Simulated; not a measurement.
# Rh₂Si seen along its three axes

Rh₂Si in the orthorhombic space group Pnma, a = 5.325 Å, b = 3.895 Å and c = 7.349 Å. Cell and atoms were relaxed with LDA.

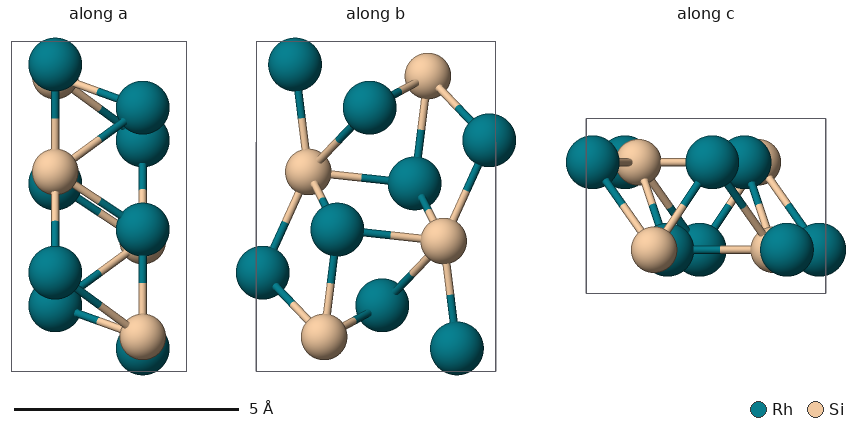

All three outlines are rectangles: b and c (3.90 by 7.35 Å) down a, a and c (5.32 by 7.35 Å) down b and a and b (5.32 by 3.90 Å) down c.

The run says nothing on whether this crystal structure is the stable one.

Run time: 4.3 min on 8 threads of Arm Neoverse N1, shared host (cell relaxation, LDA, SiRh2, 12 atoms, k-mesh 8×12×6, cutoff 420 eV).
